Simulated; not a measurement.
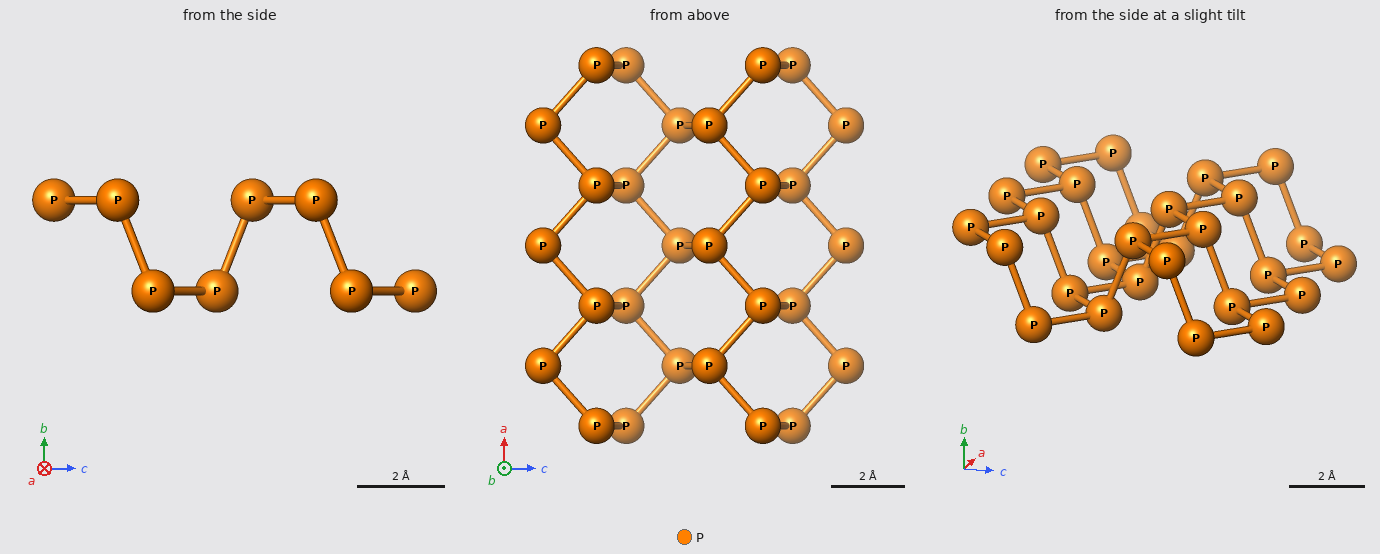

A ball-and-stick picture of a periodic sheet, seen from the side, from above and from the side at a slight tilt. The surface normal points up in side views; the vacuum is left out. 3×2 cells are drawn in the plane, with atoms at the edges repeated.

The cell holds 4 P.

### What is its extent along the surface normal?

About 2.1 Å from the lowest to the highest atom.

### What is the stacking of atomic planes, top to bottom?

Two planes: P / P.

### Describe the coordination and connectivity.

P is surrounded by three P in a trigonal pyramidal arrangement at about 2.2 Å. The bonds build P layers parallel to the surface.

The cell started as a structure listed in the Materials Project. The cell was then strained or its atoms displaced on purpose. An electronic-structure calculation with the program was run on it.

Cost: the run behind this (4 atoms in its input, 2 SCF iterations) needed 2 min on one thread of Intel Xeon at 2.5 GHz (Skylake/Cascade Lake), with a peak memory of 1.6 GiB. The host was shared with other jobs. The program was a development build.
